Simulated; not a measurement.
# TiC: thermal expansion from first principles

TiC, cubic, space group Fm3̄m (No. 225), a = 4.261 Å. Computed with LDA phonons from the program in the quasi-harmonic approximation.

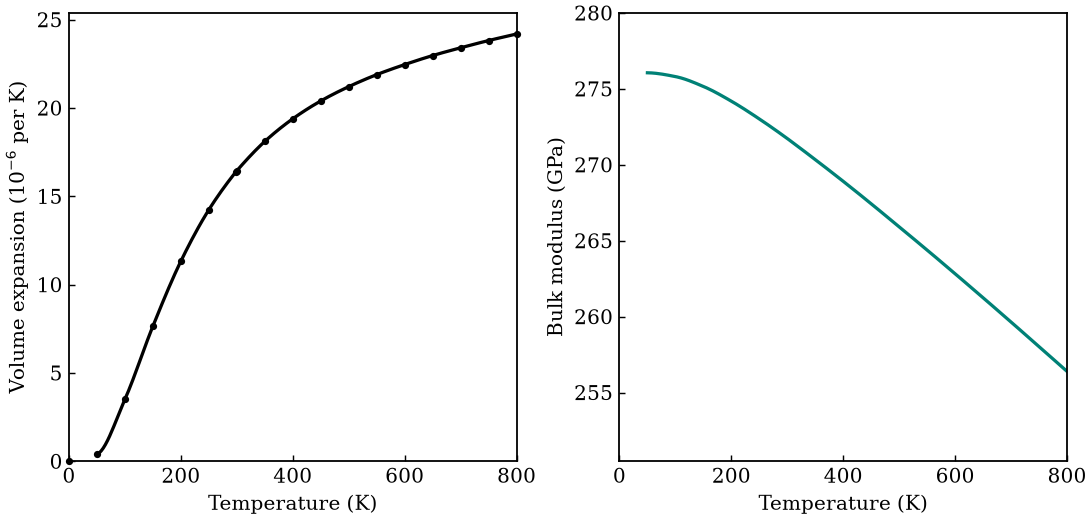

At 300 K the volume grows by 16.4 × 10⁻⁶ per kelvin, which is 5.5 × 10⁻⁶ for a length. The bulk modulus falls from 276 GPa near 0 K to 256 GPa at 800 K. These are quasi-harmonic values: phonons at several volumes, no other anharmonic effects.

Cost of the run (DFPT phonons and thermal expansion, LDA, TiC, 2 atoms, k-mesh 16×16×16, cutoff 487.2 eV, q-mesh 4×4×4): 9.6 min of wall time on 8 threads of Arm Neoverse V2, shared host.
